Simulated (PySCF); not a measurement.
**CF3SO3H: NMR shifts at several levels of theory**

Aim: compute the NMR shifts of CF3SO3H (`O=S(=O)(O)C(F)(F)F`) at several levels, and see how far they spread and what each costs.

The runs use PySCF 2.14.0, with density-fitted response routines of our own; the level of theory stands in each step. All values are computed, except where a source is named. Atoms are numbered from 0 throughout.

**Experimental background.**

From G. Saielli, R. Bini, A. Bagno, Computational 19F NMR. 2. Organic compounds, RSC Adv. 2014, ESI (exp. from Berger-Braun-Kalinowski 1994 and Everett 1995): 19F shift of F5, F6, F7 against CFCl3 (phase not stated) -80 ppm.

The results are compared with them further down.

## Step 1: The molecule as given

9 atoms, charge 0, multiplicity 1; geometry from: GFN2-xTB.

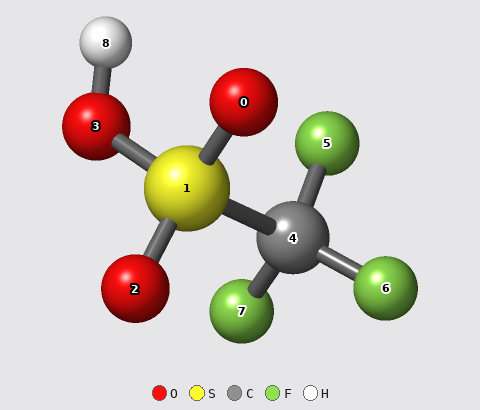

The starting geometry (oxygen red, sulfur yellow, carbon grey, fluorine green, hydrogen white), atoms numbered.

## Step 2: Relaxing the molecule at PBE0-D3(BJ)/def2-SVP

Job settings and geometry (Å):

```
{"job": {"xc": "PBE0", "basis": "def2-SVP", "d3": "d3bj", "grid": 1, "kind": "geom"}, "charge": 0, "multiplicity": 1}
O     -0.931004     0.032732     1.615410
S     -0.788164    -0.258770     0.233579
O     -1.397175    -1.389408    -0.351246
O     -1.135786     1.036177    -0.608084
C      1.039005    -0.315635    -0.147301
F      1.565024     0.847987     0.224308
F      1.638746    -1.291478     0.512391
F      1.231909    -0.477157    -1.444959
H     -1.208994     1.821547    -0.059277
```

Standard output:

```text
step   0  E = -960.77013410  max force = 0.035975
step   1  E = -960.77194488  max force = 0.009551
step   2  E = -960.77330530  max force = 0.005123
step   3  E = -960.77358007  max force = 0.002818
step   4  E = -960.77362289  max force = 0.001392
step   5  E = -960.77365198  max force = 0.000968
step   6  E = -960.77367667  max force = 0.002937
step   7  E = -960.77369222  max force = 0.002544
step   8  E = -960.77370287  max force = 0.000873
step   9  E = -960.77371003  max force = 0.001053
step  10  E = -960.77371485  max force = 0.002422
step  11  E = -960.77371826  max force = 0.002859
step  12  E = -960.77372319  max force = 0.001647
step  13  E = -960.77372883  max force = 0.000194
optimisation converged
```

Run time: 2.7 min. Hardware: 1 thread, shared host.

The steps of the relaxation:

```tsv
step	energy from step 0 (eV)	largest force component (eV/Å)
0	0.0000	1.8499
1	-0.0493	0.4911
2	-0.0863	0.2634
3	-0.0938	0.1449
4	-0.0949	0.0716
5	-0.0957	0.0498
6	-0.0964	0.1510
7	-0.0968	0.1308
8	-0.0971	0.0449
9	-0.0973	0.0541
10	-0.0974	0.1245
11	-0.0975	0.1470
12	-0.0977	0.0847
13	-0.0978	0.0100
```

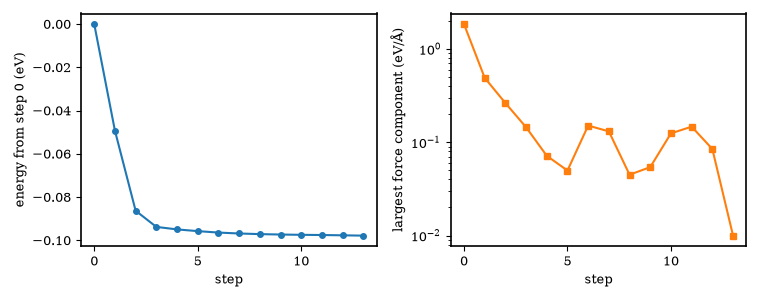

Energy and force, step by step.

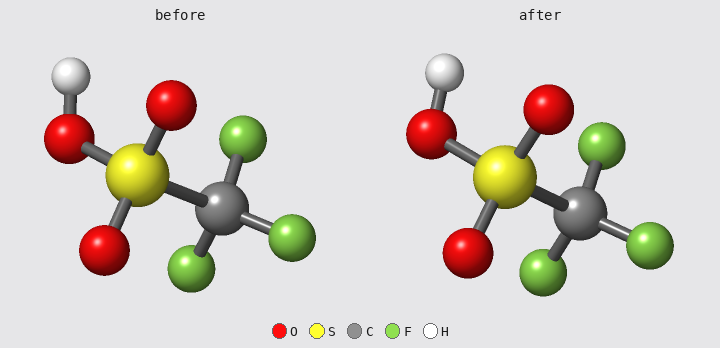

The geometry before (left) and after (right).

Close pairs (by a distance rule), those that changed most:

```tsv
bond	before (Å)	after (Å)	change (Å)
S1–O3	1.583	1.609	+0.026
O0–S1	1.419	1.445	+0.025
S1–O2	1.411	1.436	+0.024
S1–C4	1.867	1.855	-0.013
O3–H8	0.961	0.971	+0.010
C4–F7	1.322	1.315	-0.007
C4–F5	1.330	1.324	-0.006
C4–F6	1.322	1.316	-0.005
```

The final coordinates are the input of the step that follows.

```tsv
at the end point	value
point group (found at 0.08 Å tolerance)	C1
rotational constants (GHz, main isotopes)	2.626, 1.573, 1.563
dipole moment (D)	2.74
```

## Step 3: NMR shieldings: PBE0/def2-SVP

Job settings and geometry (Å):

```
{"job": {"kind": "nmr", "xc": "PBE0", "basis": "def2-SVP", "pop": true}, "charge": 0, "multiplicity": 1}
O     -0.755313    -0.045942     1.715848
S     -0.755979    -0.283576     0.290875
O     -1.400071    -1.397061    -0.346329
O     -1.248278     1.050383    -0.463044
C      1.017051    -0.283097    -0.253097
F      1.570189     0.870116     0.089041
F      1.641033    -1.271245     0.352968
F      1.093351    -0.438846    -1.556814
H     -1.149232     1.802243     0.143575
```

Level: GIAO PBE0/def2-SVP NMR shielding, non-relativistic, gas phase.

Standard output:

```text
coarse grid: 9848 points
cycle   1  E = -960.2030428187  dE =  2.264e+00  |g| = 1.533e+00  |ddm| = 3.703e+00
cycle   2  E = -958.9751467559  dE =  1.228e+00  |g| = 3.020e+00  |ddm| = 3.569e+00
cycle   3  E = -960.6298447349  dE = -1.655e+00  |g| = 2.603e-01  |ddm| = 2.579e+00
cycle   4  E = -960.6366700942  dE = -6.825e-03  |g| = 1.809e-01  |ddm| = 3.417e-01
cycle   5  E = -960.6425727009  dE = -5.903e-03  |g| = 2.650e-02  |ddm| = 1.480e-01
cycle   6  E = -960.6427016872  dE = -1.290e-04  |g| = 9.340e-03  |ddm| = 2.928e-02
cycle   7  E = -960.6427152376  dE = -1.355e-05  |g| = 3.802e-03  |ddm| = 9.681e-03
cycle   8  E = -960.6427179187  dE = -2.681e-06  |g| = 8.307e-04  |ddm| = 3.439e-03
final grid: 96768 points
cycle   9  E = -960.7669777978  dE = -2.726e-05  |g| = 8.021e-03  |ddm| = 2.353e-02
cycle  10  E = -960.7669653733  dE =  1.242e-05  |g| = 1.149e-02  |ddm| = 1.563e-02
cycle  11  E = -960.7669897938  dE = -2.442e-05  |g| = 1.513e-03  |ddm| = 9.540e-03
cycle  12  E = -960.7669902327  dE = -4.389e-07  |g| = 3.725e-04  |ddm| = 1.617e-03
cycle  13  E = -960.7669902556  dE = -2.287e-08  |g| = 1.372e-04  |ddm| = 3.837e-04
cycle  14  E = -960.7669902590  dE = -3.454e-09  |g| = 3.972e-05  |ddm| = 1.350e-04
cycle  15  E = -960.7669902593  dE = -2.465e-10  |g| = 1.783e-05  |ddm| = 4.362e-05
converged SCF energy = -960.7669902593

GIAO shielding tensors (ppm)
atom      isotropic    diamagn.    paramagn.     s11        s22        s33       span
  0 O      123.959     395.078    -271.119     78.566    125.451    167.861     89.295
  1 S      255.285    1050.926    -795.641    108.418    198.913    458.525    350.107
  2 O      135.859     393.172    -257.313    103.372    139.945    164.261     60.889
  3 O      155.748     392.236    -236.488     76.622     95.412    295.211    218.589
  4 C       69.165     245.116    -175.951     62.486     70.993     74.017     11.531
  5 F      285.111     471.651    -186.539    231.162    263.996    360.177    129.015
  6 F      288.101     468.552    -180.451    235.516    274.773    354.016    118.500
  7 F      284.995     469.726    -184.731    233.995    267.709    353.281    119.286
  8 H       26.998      31.524      -4.526     21.750     23.005     36.238     14.488
```

Wall time 20 s (1 thread, shared host).

The references, computed at this level on geometries of the same kind, shield at (ppm): 1H TMS 31.34, 13C TMS 193.7, 19F CFCl3 214.6, 17O H2O 343.0, 33S CS2 568. Their shielding less the atom's gives the shift. The references are single molecules in the gas phase, so shifts against H2O, NH3, PH3, H3PO4 or CFCl3 are not on the usual liquid scales and can be off by tens of ppm. Atoms listed in one row are averaged.

```tsv
atoms	environment	σ (ppm)	δ (ppm)	measured
C4	CF3 carbon	69.2	124.6	–
H8	hydrogen on an oxygen bonded to S	27.00	4.34	–
O0, O2	S=O oxygen	129.9	213.1	–
O3	oxygen bonded to S, H	155.7	187.3	–
S1	sulfonyl sulfur	255	312	–
F5, F6, F7	fluorine of an SCF3 group	286.1	-71.4	-80.0
```

Measured data from: G. Saielli, R. Bini, A. Bagno, Computational 19F NMR. 2. Organic compounds, RSC Adv. 2014, ESI (exp. from Berger-Braun-Kalinowski 1994 and Everett 1995), against CFCl3.

The run also stored atomic charges by several schemes (e):

```tsv
atoms	Mulliken	IAO	Hirshfeld	ESP fit
O0, O2	-0.41	-0.82	-0.29	-0.44
S1	0.86	2.09	0.54	1.00
O3	-0.33	-0.71	-0.19	-0.50
C4	0.51	0.62	0.23	0.22
F5, F6, F7	-0.14	-0.25	-0.07	-0.08
```

Hirshfeld charges:

```tsv
atom	value (e)
O0	-0.30
S1	0.54
O2	-0.28
O3	-0.19
C4	0.23
F5	-0.07
F6	-0.06
F7	-0.06
H8	0.20
```

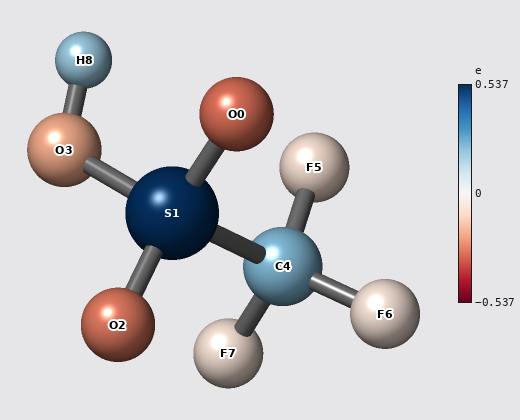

Hirshfeld charges, as colours on the atoms.

Mayer bond orders: O0–S1 1.74, S1–O2 1.80, S1–O3 0.96, S1–C4 0.75, C4–F5 1.12, C4–F6 1.15, C4–F7 1.15.

## Step 4: NMR shieldings: PBE0/def2-TZVP

Same as in step 3 but for these lines:

```diff
@@ -1,2 +1,2 @@
-{"job": {"kind": "nmr", "xc": "PBE0", "basis": "def2-SVP", "pop": true}, "charge": 0, "multiplicity": 1}
+{"job": {"kind": "nmr", "xc": "PBE0", "basis": "def2-TZVP", "pop": true}, "charge": 0, "multiplicity": 1}
 O     -0.755313    -0.045942     1.715848
```

With the program's defaults for keys left out, this is: GIAO PBE0/def2-TZVP NMR shielding, non-relativistic, gas phase.

Standard output:

```text
coarse grid: 9848 points
cycle   1  E = -961.2483018441  dE =  2.225e+00  |g| = 1.511e+00  |ddm| = 2.945e+00
cycle   2  E = -960.0632478799  dE =  1.185e+00  |g| = 3.059e+00  |ddm| = 2.349e+00
cycle   3  E = -961.6279252891  dE = -1.565e+00  |g| = 2.571e-01  |ddm| = 1.684e+00
cycle   4  E = -961.6340237009  dE = -6.098e-03  |g| = 1.796e-01  |ddm| = 2.287e-01
cycle   5  E = -961.6392521299  dE = -5.228e-03  |g| = 3.115e-02  |ddm| = 1.005e-01
cycle   6  E = -961.6394287137  dE = -1.766e-04  |g| = 8.959e-03  |ddm| = 2.574e-02
cycle   7  E = -961.6394393993  dE = -1.069e-05  |g| = 3.681e-03  |ddm| = 5.695e-03
cycle   8  E = -961.6394415707  dE = -2.171e-06  |g| = 1.143e-03  |ddm| = 2.389e-03
final grid: 96768 points
cycle   9  E = -961.6502440933  dE = -7.082e-05  |g| = 8.121e-03  |ddm| = 2.798e-02
cycle  10  E = -961.6502320894  dE =  1.200e-05  |g| = 1.125e-02  |ddm| = 1.067e-02
cycle  11  E = -961.6502535728  dE = -2.148e-05  |g| = 2.146e-03  |ddm| = 6.909e-03
cycle  12  E = -961.6502542904  dE = -7.177e-07  |g| = 5.882e-04  |ddm| = 1.486e-03
cycle  13  E = -961.6502543465  dE = -5.611e-08  |g| = 2.077e-04  |ddm| = 4.054e-04
cycle  14  E = -961.6502543539  dE = -7.320e-09  |g| = 5.397e-05  |ddm| = 1.449e-04
cycle  15  E = -961.6502543543  dE = -4.466e-10  |g| = 2.097e-05  |ddm| = 3.698e-05
converged SCF energy = -961.6502543543

GIAO shielding tensors (ppm)
atom      isotropic    diamagn.    paramagn.     s11        s22        s33       span
  0 O      103.264     398.982    -295.717     53.038     96.866    159.889    106.851
  1 S      145.363    1048.738    -903.375    -30.981     90.928    376.141    407.121
  2 O      115.718     397.340    -281.622     79.314    109.017    158.823     79.509
  3 O      134.046     388.736    -254.690     46.675     76.469    278.995    232.320
  4 C       59.629     247.516    -187.887     48.388     63.721     66.778     18.390
  5 F      260.955     469.478    -208.522    198.297    238.317    346.252    147.955
  6 F      265.240     467.100    -201.860    203.026    250.477    342.218    139.193
  7 F      260.969     467.603    -206.634    200.623    241.107    341.176    140.553
  8 H       26.639      29.143      -2.504     21.903     22.805     35.210     13.307
```

It took 67 s on 1 thread, shared host.

Key values: δ C4 127.0, O0 223.1, O3 198.5, S1 347, H8 4.84 ppm (means over like atoms).

## Step 5: Shielding tensors: PBE0/cc-pVDZ

Same as in step 4 but for these lines:

```diff
@@ -1,2 +1,2 @@
-{"job": {"kind": "nmr", "xc": "PBE0", "basis": "def2-TZVP", "pop": true}, "charge": 0, "multiplicity": 1}
+{"job": {"kind": "nmr", "xc": "PBE0", "basis": "cc-pVDZ", "pop": true}, "charge": 0, "multiplicity": 1}
 O     -0.755313    -0.045942     1.715848
```

Method: GIAO PBE0/cc-pVDZ NMR shielding, non-relativistic, gas phase.

Standard output:

```text
coarse grid: 9848 points
cycle   1  E = -960.9102593025  dE =  2.355e+00  |g| = 1.529e+00  |ddm| = 5.735e+00
cycle   2  E = -959.7057186172  dE =  1.205e+00  |g| = 2.995e+00  |ddm| = 5.844e+00
cycle   3  E = -961.3315426008  dE = -1.626e+00  |g| = 2.588e-01  |ddm| = 3.998e+00
cycle   4  E = -961.3385234919  dE = -6.981e-03  |g| = 1.772e-01  |ddm| = 5.035e-01
cycle   5  E = -961.3441370797  dE = -5.614e-03  |g| = 2.816e-02  |ddm| = 2.258e-01
cycle   6  E = -961.3442886790  dE = -1.516e-04  |g| = 8.668e-03  |ddm| = 4.912e-02
cycle   7  E = -961.3442996925  dE = -1.101e-05  |g| = 4.023e-03  |ddm| = 1.348e-02
cycle   8  E = -961.3443027147  dE = -3.022e-06  |g| = 7.440e-04  |ddm| = 5.044e-03
final grid: 96768 points
cycle   9  E = -961.3483050462  dE = -2.908e-05  |g| = 7.159e-03  |ddm| = 4.323e-02
cycle  10  E = -961.3482951692  dE =  9.877e-06  |g| = 1.032e-02  |ddm| = 2.485e-02
cycle  11  E = -961.3483148286  dE = -1.966e-05  |g| = 1.313e-03  |ddm| = 1.441e-02
cycle  12  E = -961.3483151622  dE = -3.336e-07  |g| = 3.362e-04  |ddm| = 2.491e-03
cycle  13  E = -961.3483151794  dE = -1.719e-08  |g| = 1.470e-04  |ddm| = 5.393e-04
cycle  14  E = -961.3483151834  dE = -3.987e-09  |g| = 3.736e-05  |ddm| = 2.123e-04
cycle  15  E = -961.3483151836  dE = -2.112e-10  |g| = 1.677e-05  |ddm| = 6.319e-05
converged SCF energy = -961.3483151836

GIAO shielding tensors (ppm)
atom      isotropic    diamagn.    paramagn.     s11        s22        s33       span
  0 O      126.629     399.190    -272.561     80.781    130.676    168.430     87.649
  1 S      265.094    1055.234    -790.140    133.989    209.855    451.437    317.449
  2 O      139.196     397.355    -258.159    102.471    149.726    165.390     62.920
  3 O      155.968     391.823    -235.855     77.182     95.741    294.982    217.800
  4 C       73.038     253.497    -180.460     66.764     74.700     77.649     10.885
  5 F      282.739     473.035    -190.296    229.647    259.758    358.812    129.165
  6 F      285.964     470.249    -184.285    233.049    271.940    352.902    119.853
  7 F      283.214     471.239    -188.025    232.290    264.682    352.670    120.380
  8 H       27.212      32.015      -4.803     21.925     23.199     36.511     14.586
```

Wall time 25 s (1 thread, shared host).

This run: δ C4 123.7, O0 210.4, O3 187.4, S1 284, H8 4.08 ppm (means over like atoms).

[end of part 1 of 2]
